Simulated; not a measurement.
BaTiO$_{3}$: single-point calculation

System: BaTiO$_{3}$ (Amm2, 5 atoms in the cell).
Method: DFT, r2SCAN+U, PAW, plane waves, scalar-relativistic, Ueff = 3 eV on Ti d, spin-polarised.

The structure derives from an entry of the Crystallography Open Database. It belongs to a series of runs on one base structure; here: parallel moments, free total moment. Figures and captions count atoms from 1; the log counts them from 0 in places.

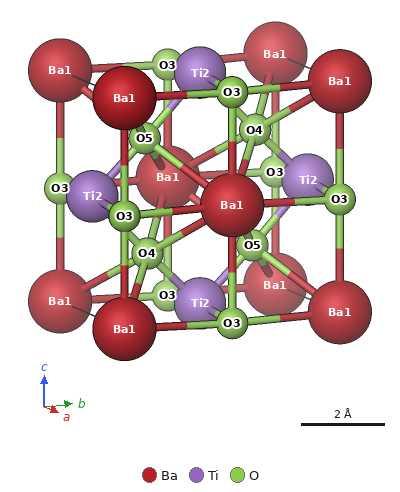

**Figure 1.** The structure as given in the input (ball-and-stick view of the cell 2 times as large as that of the calculation, set on its symmetry axes, seen slightly off an axis; atoms are numbered from 1 in the order of the input). An atom can appear more than once, as a periodic image.

### Input
```yaml
crystal:
  lattice:
    - [3.9806, 0.0, 0.0]
    - [0.0, 2.8355, 2.8452]
    - [0.0, -2.8355, 2.8452]
  atoms:
    - { symbol: Ba, position: [0.0, 0.0, 0.0] }
    - { symbol: Ti, position: [0.5, 0.5143, 0.5143], spin: 1.0 }
    - { symbol: O, position: [0.0, 0.489, 0.489] }
    - { symbol: O, position: [0.5, 0.50443, 0.99223] }
    - { symbol: O, position: [0.5, 0.99223, 0.50443] }
magnetization:
  spin_polarized: true
hamiltonian:
  xc: r2scan
  pseudopotentials: { kind: paw }
  hubbard: { sites: [{ species: Ti, l: d, u_eff: 3.0 }] }
basis:
  ecutwfc: 500
kpoints:
  mp_grid: { grid: [5, 5, 5] }
scf:
  occupations: { method: fermi_dirac, width: 0.1 }
  lower_state_search: "off"
output:
  forces: true
  stress: true
  write_density: true
  write_potential: true
  elf: true
  volumetric_format: npy
```

Launch command:
```bash
dft run input.yaml --threads 2 --pin off --max-ram 5120MiB --backend cpu --events-out ev --progress --plain --runs-dir out
```

### Log
```
Ba: projections on atomic orbitals take those of the free atom [Kr 4d10] 5s2 5p6 6s2, of charge +0.00 (hamiltonian.pseudopotentials.projection_atoms); the dataset's partial waves leave at most 9.7e-6 of an orbital's norm unspanned inside its sphere
Ti: projections on atomic orbitals take those of the free atom [Ne] 3s2 3p6 3d2 4s2, of charge +0.00 (hamiltonian.pseudopotentials.projection_atoms); the dataset's partial waves leave at most 4.1e-7 of an orbital's norm unspanned inside its sphere
O: projections on atomic orbitals take those of the free atom [He] 2s2 2p4, of charge +0.00 (hamiltonian.pseudopotentials.projection_atoms); the dataset's partial waves leave at most 1.9e-8 of an orbital's norm unspanned inside its sphere
Engine: dft, x86_64-unknown-linux-gnu
Pseudopotentials: kind: paw
Pseudopotential: Ba, paw, valence charge 10, recommended cutoff 500 eV (meta_gga), Ba.paw
Pseudopotential: Ti, paw, valence charge 12, recommended cutoff 500 eV (meta_gga), Ti.paw
Pseudopotential: O, paw, valence charge 6, recommended cutoff 500 eV (meta_gga), O.paw
Functional definition: r2SCAN
  parameter k0 = 0.174
  parameter k1 = 0.065
  parameter a1 = 4.9479
  exchange = r2scan_x(k0 = k0, k1 = k1, a1 = a1)
  correlation = r2scan_c
Crystal: 5 atoms, lattice volume = 64.227 Å³
Basis set: ecut = 500 eV, 1631 PW (Γ), exchange–correlation on 120×120×120 points (64 copies of the dense FFT grid, shifted against one another)
Bands: 26, of which v1, the nominal top of the filled ones, is band 20 counted from 1 (19 counted from 0)
Symmetry: 4 space group operations
Space group: Amm2 (ITA 38), of the structure as read, at distance tolerance 4.0e-5 Å
Magnetic group: BNS 38.187 (UNI 285), of the structure as read, at distance tolerance 4.0e-5 Å
k-points: 27 of 125 (time reversal used)
Non-local potential: Ba, projectors of the file, l = 0: 3, l = 1: 2, l = 2: 2, l = 3: 2
Non-local potential: Ti, projectors of the file, l = 0: 3, l = 1: 2, l = 2: 3, l = 3: 1
Non-local potential: O, projectors of the file, l = 0: 2, l = 1: 2, l = 2: 1
PAW form: soft (Blöchl's): semilocal exchange-correlation on the pseudo side does not see the compensation charge
PAW frozen core: Ba, regenerated for the run's functional (the file was generated under x = pbe(κ = 0.804, μ = 0.2195149727645171), c = pbe(β = 0.06672455060314922))
PAW frozen core: Ti, regenerated for the run's functional (the file was generated under x = pbe(κ = 0.804, μ = 0.2195149727645171), c = pbe(β = 0.06672455060314922))
PAW frozen core: O, regenerated for the run's functional (the file was generated under x = pbe(κ = 0.804, μ = 0.2195149727645171), c = pbe(β = 0.06672455060314922))
PAW one-centre angular grid: Ba, 302 points (default); XC on 160 Gauss nodes
PAW one-centre angular grid: Ti, 590 points (default); XC on 160 Gauss nodes
PAW one-centre angular grid: O, 302 points (default); XC on 160 Gauss nodes
Initial density: superposition of atomic densities (chi_scale 0.1, normalization cell, long waves kept (reshape's long-wave potential 0.00 eV rms))
Starting moments: Σ|m| = 1 μB on 1 of 5 sites
Initial wavefunctions: pseudopotential atomic-orbital guess
Functional: x = r2scan, c = r2scan; τ floored in thin density (d = 2e-4 eV/Å³)
SCF iter   1: F=-10179.338454 eV  HF=-10181.159126 eV  |F-HF|=1.82e0  |Δ(HF+E_count)|=         —  Δρ=5.71e-2 (↑5.71e-2 ↓2.59e-2)  dr2=3.66e0  dr2_τ=1.05e-1  dr2_m=5.45e-1  M=0.000 μB ∫|m|=0.318 μB  β_m=0.30  ethr=3.10e-3  ⟨swp⟩=6.8  Hψ=7610  notcnv=0
preconditioner: auto → Resta (q_TF=auto, 2.521 Å⁻¹)  ε∞=4.6  [insulator: Δε(μ)=3.430 eV  Ē_g=13.318 eV  σ=0.100 eV  W_gap=1.00  n_scr=18 (ndim 8)  ℏωp=25.4 eV  f_vac=0.000  D(μ)=0.00/eV (n_scr^D=0)  ε∞_Penn≈4.6]
spin=Collinear: Resta preconditioning applied to the charge; magnetization (m = ρ↑ − ρ↓) channel mixes plain (no charge-response kernel on spin).
SCF iter   2: F=-10180.638336 eV  HF=-10181.150431 eV  |F-HF|=5.12e-1  |Δ(HF+E_count)|=   8.70e-3  Δρ=3.61e-2 (↑3.61e-2 ↓2.10e-2)  dr2=1.32e0  dr2_τ=1.57e-2  dr2_m=2.64e-1  M=0.000 μB ∫|m|=0.332 μB  β_m=0.30  ethr=3.10e-3  ⟨swp⟩=3.4  Hψ=3442  notcnv=0  defer=73  κ⁻¹=1.0e0(r=1)
SCF iter   3: F=-10181.128955 eV  HF=-10181.129354 eV  |F-HF|=3.99e-4  |Δ(HF+E_count)|=   2.11e-2  Δρ=2.07e-2 (↑1.61e-2 ↓2.07e-2)  dr2=2.38e-1  dr2_τ=1.19e-2  dr2_m=1.22e-1  M=0.000 μB ∫|m|=0.348 μB  β_m=0.30  ethr=3.10e-3  ⟨swp⟩=3.6  Hψ=3228  notcnv=0  defer=72  κ⁻¹=9.5e-3(r=2)
SCF iter   4: F=-10180.980793 eV  HF=-10181.240204 eV  |F-HF|=2.59e-1  |Δ(HF+E_count)|=   1.11e-1  Δρ=2.03e-2 (↑2.03e-2 ↓1.07e-2)  dr2=3.77e-1  dr2_τ=7.72e-3  dr2_m=8.33e-2  M=0.000 μB ∫|m|=0.247 μB  β_m=0.30  ethr=5.94e-4  ⟨swp⟩=3.0  Hψ=3387  notcnv=0  defer=42  κ⁻¹=8.2e-4(r=3)
SCF iter   5: F=-10181.167662 eV  HF=-10181.216433 eV  |F-HF|=4.88e-2  |Δ(HF+E_count)|=   2.38e-2  Δρ=1.38e-2 (↑4.81e-3 ↓1.38e-2)  dr2=1.03e-1  dr2_τ=6.19e-3  dr2_m=3.93e-2  M=0.000 μB ∫|m|=0.250 μB  β_m=0.30  ethr=5.94e-4  ⟨swp⟩=3.0  Hψ=3192  notcnv=0  defer=40  κ⁻¹=5.9e-4(r=4)
SCF iter   6: F=-10181.235947 eV  HF=-10181.218668 eV  |F-HF|=1.73e-2  |Δ(HF+E_count)|=   2.24e-3  Δρ=7.50e-3 (↑7.50e-3 ↓6.00e-3)  dr2=2.18e-3  dr2_τ=1.28e-3  dr2_m=2.65e-2  M=0.000 μB ∫|m|=0.197 μB  β_m=0.30  ethr=2.57e-4  ⟨swp⟩=2.2  Hψ=3138  notcnv=0  defer=30  κ⁻¹=8.0e-6(r=5)
SCF iter   7: F=-10181.235110 eV  HF=-10181.230079 eV  |F-HF|=5.03e-3  |Δ(HF+E_count)|=   1.14e-2  Δρ=6.56e-3 (↑3.88e-3 ↓6.56e-3)  dr2=7.75e-3  dr2_τ=4.11e-4  dr2_m=1.56e-2  M=0.000 μB ∫|m|=0.171 μB  β_m=0.30  ethr=5.45e-6  ⟨swp⟩=2.0  Hψ=3001  notcnv=0  defer=30
Mixer restart at iter 7: flushing history
spin-set hold released at iteration 7 (site moments contracting): the magnetisation degrees of freedom join the quasi-Newton model from the next iteration; the mixer history was flushed
SCF iter   8: F=-10181.241793 eV  HF=-10181.234933 eV  |F-HF|=6.86e-3  |Δ(HF+E_count)|=   4.85e-3  Δρ=4.45e-3 (↑3.81e-3 ↓4.45e-3)  dr2=4.92e-4  dr2_τ=2.14e-4  dr2_m=1.00e-2  M=0.000 μB ∫|m|=0.144 μB  β_m=0.30  ethr=5.45e-6  ⟨swp⟩=2.4  Hψ=2866  notcnv=0  defer=30  κ⁻¹=1.0e0(r=1)
SCF iter   9: F=-10181.243950 eV  HF=-10181.240910 eV  |F-HF|=3.04e-3  |Δ(HF+E_count)|=   5.98e-3  Δρ=2.78e-3 (↑2.78e-3 ↓2.69e-3)  dr2=5.81e-5  dr2_τ=8.08e-5  dr2_m=4.37e-3  M=0.000 μB ∫|m|=0.107 μB  β_m=0.30  ethr=1.23e-6  ⟨swp⟩=2.1  Hψ=2334  notcnv=0  defer=30  κ⁻¹=1.3e-1(r=2)
SCF iter  10: F=-10181.245681 eV  HF=-10181.245325 eV  |F-HF|=3.56e-4  |Δ(HF+E_count)|=   4.41e-3  Δρ=1.01e-3 (↑9.83e-4 ↓1.01e-3)  dr2=2.15e-5  dr2_τ=1.13e-5  dr2_m=5.77e-4  M=0.000 μB ∫|m|=0.047 μB  β_m=0.30  ethr=1.45e-7  ⟨swp⟩=3.0  Hψ=2716  notcnv=0  defer=30  κ⁻¹=1.5e-2(r=3)
SCF iter  11: F=-10181.245887 eV  HF=-10181.245718 eV  |F-HF|=1.69e-4  |Δ(HF+E_count)|=   3.93e-4  Δρ=7.28e-4 (↑6.52e-4 ↓7.28e-4)  dr2=7.75e-6  dr2_τ=6.48e-6  dr2_m=2.78e-4  M=0.000 μB ∫|m|=0.030 μB  β_m=0.30  ethr=5.38e-8  ⟨swp⟩=2.1  Hψ=2398  notcnv=0  defer=29  κ⁻¹=3.2e-3(r=4)
SCF iter  12: F=-10181.246015 eV  HF=-10181.246011 eV  |F-HF|=3.53e-6  |Δ(HF+E_count)|=   2.93e-4  Δρ=1.64e-4 (↑1.64e-4 ↓7.16e-5)  dr2=5.19e-6  dr2_τ=3.79e-7  dr2_m=6.98e-6  M=-0.000 μB ∫|m|=0.005 μB  β_m=0.30  ethr=1.94e-8  ⟨swp⟩=3.0  Hψ=3217  notcnv=0  defer=29  κ⁻¹=5.3e-5(r=5)
SCF iter  13: F=-10181.246021 eV  HF=-10181.246019 eV  |F-HF|=1.21e-6  |Δ(HF+E_count)|=   8.16e-6  Δρ=3.49e-5 (↑2.86e-5 ↓3.49e-5)  dr2=1.85e-7  dr2_τ=1.93e-8  dr2_m=4.56e-7  M=-0.000 μB ∫|m|=0.001 μB  β_m=0.30  ethr=1.30e-8  ⟨swp⟩=2.1  Hψ=2455  notcnv=0  defer=27  κ⁻¹=3.3e-6(r=6)
SCF iter  14: F=-10181.246021 eV  HF=-10181.246020 eV  |F-HF|=3.36e-7  |Δ(HF+E_count)|=   1.06e-6  Δρ=2.01e-5 (↑1.42e-5 ↓2.01e-5)  dr2=6.32e-8  dr2_τ=6.06e-9  dr2_m=1.32e-7  M=-0.000 μB ∫|m|=0.000 μB  β_m=0.30  ethr=2.50e-10  ⟨swp⟩=11.7  Hψ=10396  notcnv=0  κ⁻¹=2.5e-6(r=7)
iter 15 did not close the SCF: its close was put off for a magnetic moment that had not settled (scf_convergence_deferred on its scf_iter line)
SCF iter  15: F=-10181.246021 eV  HF=-10181.246021 eV  |F-HF|=1.04e-8  |Δ(HF+E_count)|=   4.16e-7  Δρ=4.00e-6 (↑4.00e-6 ↓2.37e-6)  dr2=3.43e-9  dr2_τ=3.09e-10  dr2_m=4.91e-9  M=-0.000 μB ∫|m|=0.000 μB  β_m=0.30  ethr=1.58e-10  ⟨swp⟩=8.6  Hψ=8760  notcnv=0  κ⁻¹=2.6e-7(r=8)
iter 16 did not close the SCF: its close was put off for a magnetic moment that had not settled (scf_convergence_deferred on its scf_iter line)
SCF iter  16: F=-10181.246021 eV  HF=-10181.246021 eV  |F-HF|=4.30e-9  |Δ(HF+E_count)|=   8.74e-9  Δρ=2.39e-6 (↑2.39e-6 ↓1.33e-6)  dr2=1.15e-9  dr2_τ=1.01e-10  dr2_m=1.81e-9  M=-0.000 μB ∫|m|=0.000 μB  β_m=0.30  ethr=8.57e-12  ⟨swp⟩=4.9  Hψ=7357  notcnv=0  κ⁻¹=2.0e-7(r=8)
iter 17 did not close the SCF: its close was put off for a magnetic moment that had not settled (scf_convergence_deferred on its scf_iter line)
SCF iter  17: F=-10181.246021 eV  HF=-10181.246021 eV  |F-HF|=3.60e-10  |Δ(HF+E_count)|=   5.53e-9  Δρ=7.82e-7 (↑7.82e-7 ↓4.92e-7)  dr2=1.29e-10  dr2_τ=1.23e-11  dr2_m=2.03e-10  M=-0.000 μB ∫|m|=0.000 μB  β_m=0.30  ethr=2.87e-12  ⟨swp⟩=4.4  Hψ=7117  notcnv=0  κ⁻¹=5.7e-8(r=8)
SCF iter  18: F=-10181.246021 eV  HF=-10181.246021 eV  |F-HF|=0.00e0  |Δ(HF+E_count)|=  5.09e-10  Δρ=2.43e-7 (↑2.43e-7 ↓1.86e-7)  dr2=2.10e-11  dr2_τ=1.29e-12  dr2_m=1.60e-11  M=0.000 μB ∫|m|=0.000 μB  ethr=1.00e-12  ⟨swp⟩=4.0  Hψ=6874  notcnv=0
WARN: the starting moments were not kept: the SCF closed with an absolute magnetisation of 3.5e-6 μB, where they sum to 1 μB in size (1 site). That is at most 0.1 of that sum. Measured as dr2_m measures the in/out step, that magnetisation stands 3.6e-12 eV from none, at or under the dr2_threshold of 1.0e-7 eV: it is no larger than a step whose dr2_m would equal this threshold. The system may hold no moment; this SCF shows only that its start led to no more than that. To try another start: raise the starting moments (crystal.atoms[].spin, magnetization.per_species, magnetization.initial_magnetization, or on a non-collinear deck that types none of these the spinor_matrix: blocks that start its atoms; where the total moment is fixed, keep their sum and leave initial_magnetization as it is; typed ones take the place of any that the run laid by itself, positive ones on a crystal's lanthanoids without a Hubbard term where scf.initial_density.shell_occupations: [] is typed) or, if the notice of its spin-set hold's release reads "site moments contracting" or "site moments show no strong build", lengthen the hold (scf.mixing.spin_hold: { on: { confirm: 4 } }). Each may lead to a state that holds a moment. A second SCF, from the converged charge density, with the starting moments and any scf.initial_density.shell_occupations laid on it anew, would have followed, and was not run: the deck does not ask for one (magnetization.retry_lost_moments is false, the default). To let it run, set magnetization.retry_lost_moments: true and run the deck again, where that key's refused combinations let it; where memory then withholds it, that run's warning says so.
SCF 1 converged in 18 iterations: F = -10181.246021 eV  dr2 = 2.10e-11
  greatest PAW one-centre occupation: 1.000 electrons in one spin orbital (limit 2), on the Ti atom at site 1 (counted from 0), in its partial waves of l = 0
```

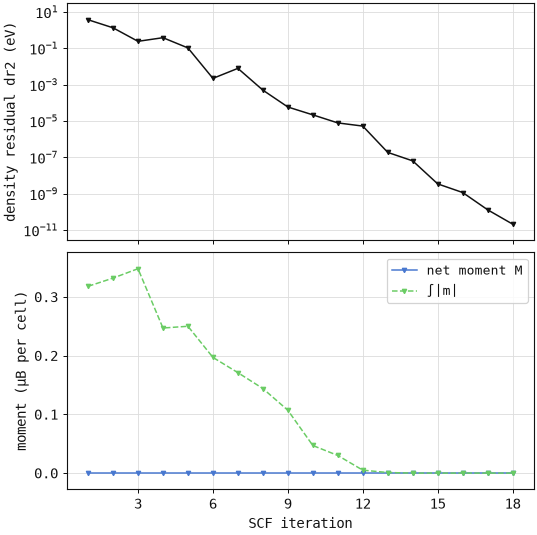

**Figure 2.** Convergence of the self-consistent field: density residual dr2 and magnetic moment against the SCF iteration. The residual comes down, with one marked jump up, by a factor of about 4, at step 7. The net moment stays at 0.0 μB per cell, and ∫|m| falls to zero.

```
this state was not tested for a lower state beside it, because the mixer in use, unlike msr1, does not test its closes by its own steps (another_mixer; see scf.mixing.algorithm and scf.lower_state_search)
SCF converged after 18 iterations
Magnetization: 0.0000 μB (20.0000 up, 20.0000 down)
Absolute magnetization: 0.0000 μB (∫|ρ↑−ρ↓|, with the PAW one-centre terms)
Spin contamination: 0.0000 ħ² per cell (⟨S²⟩ above its minimum at these occupations)
Per-site moments (μB) at R_I (Å): [(5.5619663225411594e-8, 1.1478248100000001), (-4.0498488115322984e-7, 0.79202284327491), (3.5872060564092706e-7, 0.8231437884119138), (-1.625733210557933e-7, 0.79202284327491), (-1.6257332082825484e-7, 0.79202284327491)]
Free energy (F): -10181.246021 eV
Harris-Foulkes:  -10181.246021 eV  (|F-HF|=0.00e0)
Internal energy: -10181.246020 eV  (E = F + TS)
E sigma→0 (E₀):  -10181.246021 eV
Entropy (-TS):   -0.000001 eV (-0.000 meV/atom)
Fermi energy:    11.447402 eV
--- Per-component energies (eV) ---
  E_band       = -176.474544
  E_kinetic    = 973.790398
  E_local      = -2095.590888  (includes V_loc(G=0)·N_el)
  E_nonlocal   = 198.351384
  E_hartree    = 816.528711
  E_xc         = -475.709122
  E_vxc        = -604.703916  (∫ρ·V_xc dr)
  E_hubbard    = 2.490527  (on-site DFT+U / exact-exchange correction)
  E_vhub       = 1.748935  (the Hubbard potential's part of the band-sum identity)
  E_paw        = -6784.394502  (= ΣΔE_a)
  E_vpaw       = -319.865232  (= ΣTr[D̂ρ^β])
  E_aug_tail   = 0.003123  (compensation charges beyond the density's cutoff)
  E_vtau       = 36.734189  (kinetic-family band-sum trace: ∫τ·v_τ [+ j·A + Jᵃ·Aᵃ] dr)
  E_ewald      = -2816.436787
  E_core_change = -0.278864  (= ΣΔE_core)
  E_smearing   = -0.000001  (= −TS)
  E_closure    = 0.000000  (closes the sum)
  Σ components = -10181.246021   (vs F -10181.246021, Δ=0.00e0)
--- Forces (eV/Å), atoms counted from 1 ---
  atom   1  Ba     0.00000000     0.00000000     0.22351085
  atom   2  Ti     0.00000000     0.00000000    -0.04918830
  atom   3  O      0.00000000     0.00000000     0.23510831
  atom   4  O      0.00000000    -0.00509846    -0.20468862
  atom   5  O      0.00000000     0.00509846    -0.20468862
  max |Σ_I F_I| component: 5.36e-5 eV/Å
--- Stress (GPa, compression-positive) ---
        0.755149       0.000000       0.000000
        0.000000       0.745438      -0.000000
        0.000000      -0.000000       0.070382
  P = ⅓ Tr σ = 0.5237 GPa (5.237 kbar)
--- Band table (eV; the first three rows and the last of 54) ---
  k-point 0 ↑: bands = ["-49.5080", "-24.6272", "-24.6270", "-24.6077", "-15.2584", "-7.7638", "-7.0603", "-7.0426", "-0.0513", "-0.0449", "-0.0256", "7.6786", "7.6801", "7.6878", "8.8370", "8.8855", "8.9413", "9.7830", "9.8334", "9.8727", "12.7416", "12.8015", "12.9121", "14.3290", "14.3667", "15.7200"]
  k-point 1 ↑: bands = ["-49.5076", "-24.6438", "-24.6265", "-24.6071", "-15.2146", "-7.7965", "-7.0489", "-7.0115", "0.0125", "0.0365", "0.0955", "7.0715", "7.5747", "7.5841", "8.4914", "8.6143", "8.7449", "9.1147", "9.5867", "9.6641", "12.8508", "13.3119", "13.3653", "14.3646", "15.2297", "16.3819"]
  k-point 2 ↑: bands = ["-49.5068", "-24.6708", "-24.6255", "-24.6060", "-15.1417", "-7.9363", "-7.0248", "-6.8618", "0.1162", "0.1417", "0.3244", "6.1484", "7.3025", "7.3155", "8.1144", "8.3057", "8.3826", "8.5208", "9.2996", "9.3593", "12.9157", "14.0855", "14.1165", "14.3707", "16.2247", "17.5439"]
  k-point 26 ↓: bands = ["-49.5057", "-24.6664", "-24.6659", "-24.6514", "-14.9907", "-7.0669", "-6.9444", "-6.8967", "-0.6195", "-0.5707", "-0.4045", "5.6844", "6.3286", "6.3680", "7.4967", "7.8047", "7.8154", "9.8011", "9.8488", "9.9533", "14.6046", "14.6568", "14.6768", "17.4303", "17.5807", "18.0777"]
Occupation matrices written to [file]
```

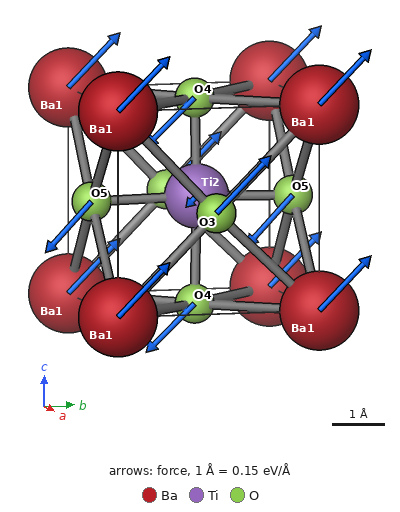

**Figure 3.** Forces on the atoms as blue arrows (ball-and-stick view of the cell of the calculation, seen slightly off an axis; atoms are numbered from 1 in the order of the input). The largest act on O3 (0.24 eV/Å); Ba1 (0.22 eV/Å); O4, O5 (0.20 eV/Å). The geometry is not a stationary point of this energy.

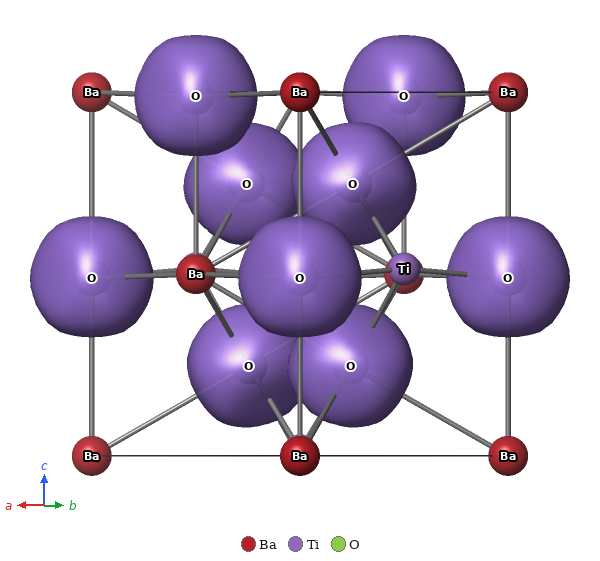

**Figure 4.** Isosurface of the ELF at 0.6 (purple), seen along [110]. Core shells and regions of very low density are left out. Sticks mark near contacts. The outline is the cell set on symmetry axes. Values along the shortest contacts: Ti–O (1.92 Å): the ELF is about 0.25 at the midpoint. The fields are those of the smooth PAW valence density.

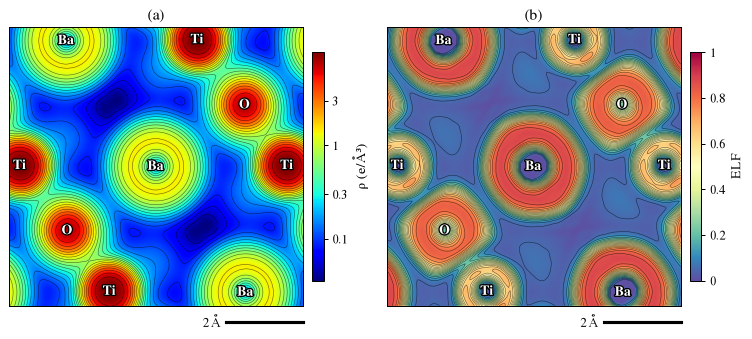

**Figure 5.** (a) valence charge density (pseudo); (b) electron localisation function on the (111) plane of the conventional cell. Ti–O (1.92 Å): ρ at the midpoint is about 0.78 e/Å³; the ELF is about 0.25 at the midpoint. Ti–O (2.10 Å): ρ at the midpoint is about 0.49 e/Å³; the ELF is about 0.15 at the midpoint. Ba–O (2.84 Å): ρ at the midpoint is about 0.19 e/Å³; the ELF is about 0.10 at the midpoint, as expected for a contact without a shared pair. Away from the nuclei the density in this plane falls to 0.04 e/Å³ at its lowest. The strong features right at Ba and Ti lie inside the PAW spheres (semicore, d or f shells) and say nothing about bonding.

### Results in brief

```tsv
quantity	value
outcome	converged
space group (tolerance 0.01 Å)	Amm2 (38)
electrons treated	40
free energy	−10181.2460 eV
Fermi energy	11.447 eV
net moment of the cell	0.00 μB
integrated absolute moment	0.00 μB
pressure	0.52 GPa
largest force (length of the vector)	0.235 eV/Å
hardware	2 threads of AMD EPYC (Zen 3), 24 GiB of memory available, shared host
wall time	25 s (CPU time 49 s)
peak memory	0.6 GiB
```

### Notes

The program warns: some starting moments were not kept; the state was not tested for a lower one.
